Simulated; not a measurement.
## STM study: Monolayer ZrSeS

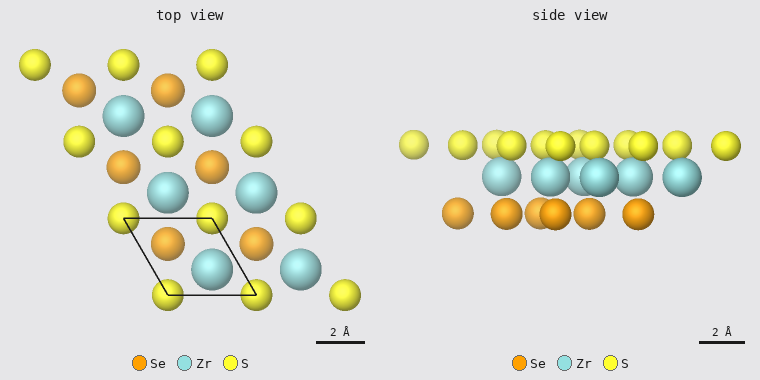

The relaxed structure from above and from the side.

The calculation used DFT PBE+D3(BJ), scalar-relativistic, plane waves, PAW. Cutoff 420 eV, 33 × 33 k-points, Gaussian smearing 0.05 eV, dipole correction. No spin polarisation.

Model: Tersoff–Hamann, s-wave tip, no tip–sample forces. Zero bias is put in the middle of the gap by convention. Bias windows are sharp sums over the levels of the k mesh.

```yaml
crystal:
  lattice:
    - [3.70051, 0.00000, 0.00000]
    - [-1.85025, 3.20473, 0.00000]
    - [0.00000, 0.00000, 21.04925]
  atoms:
    - { symbol: Se, position: [0.33333, 0.66667, 0.42757] }
    - { symbol: Zr, position: [0.66667, 0.33333, 0.50586] }
    - { symbol: S, position: [0.00000, 0.00000, 0.57243] }
```

### 1. One image

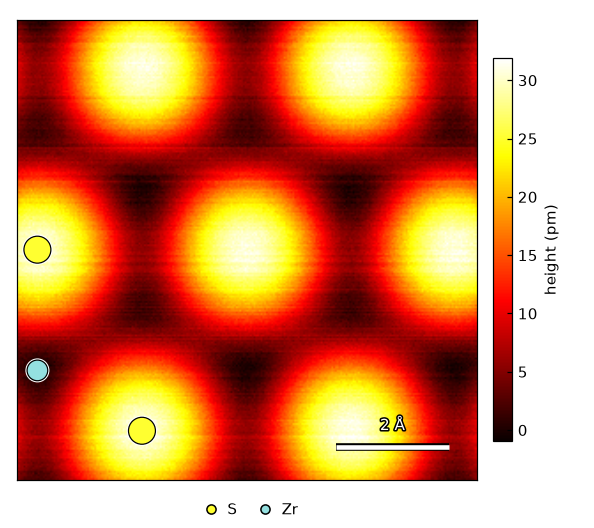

Constant-current image at a set point of 1.2 × 10⁻⁵ e/Å³ of this surface, sample bias −1.50 V. The atoms seen from above are drawn over one corner (deeper ones smaller). Noise was added to mimic a scan.

Question: What lies under the maxima and minima of this image?

Answer: The brightest spots lie over the top S atoms; the darkest points are over the Zr atoms 1.4 Å below the top plane. The corrugation is 31 pm at a mean tip height of 3.5 Å.

### 2. Approach curves

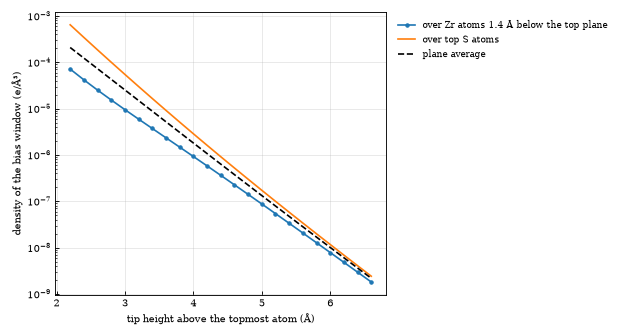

Approach curves over this surface at a sample bias of +0.90 V.

Question: Estimate the decay constant and the apparent barrier, and compare with the vacuum level, which the run puts 5.46 eV above zero bias.

Answer: Near 4 Å the plane average falls as exp(−2.63 z/Å), a factor of 14 per ångström, which gives an apparent barrier of 6.6 eV (0.952 eV Å² times the slope squared). The upper edge of the window lies 4.56 eV under the vacuum level. The apparent barrier is well above 4.56 eV. At 4 Å the 0.35 eV of states nearest the upper edge carry 72 % of the density. The value exceeds even the 5.14 eV between the vacuum level and the deepest states of the window, so their depth alone doesn't explain it. States away from the zone centre decay faster, since their momentum along the surface adds to the barrier, and that may account for the rest.

### 3. States by depth

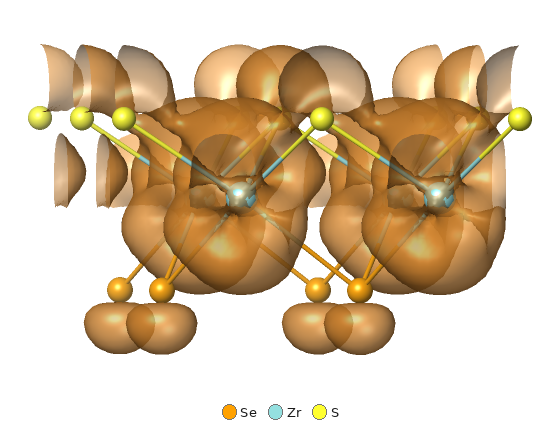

Density of all states between 0.00 and +0.55 eV (zero: the middle of the gap) of this surface: orange isosurface at 5.0 × 10⁻³ e/Å³, seen from the side.

The picture shows the smooth PAW orbitals' density alone; the shares below count all of it.

Question: Where in the slab do these states sit?

Answer: The window holds 0.28 states per cell. Shares by plane (space cut midway between planes), top to bottom: S 33 %, Zr 43 %, Se 24 %; the outer planes' shares include the vacuum, and density in a gap between layers is shared out between the planes on either side.

Run times: 3 timed runs behind this (inputs of 3 atoms) needed 25 s to 2.7 min of wall time each, on one thread of Arm Neoverse N1. For example: PBE+D3(BJ) relaxation, 25 s. Launch command: `dft run input.yaml --threads 1 --pin off --max-ram 2211MiB --backend cpu --events-out ev --progress --plain --runs-dir out`. The hosts were shared with other jobs. The program was a development build.
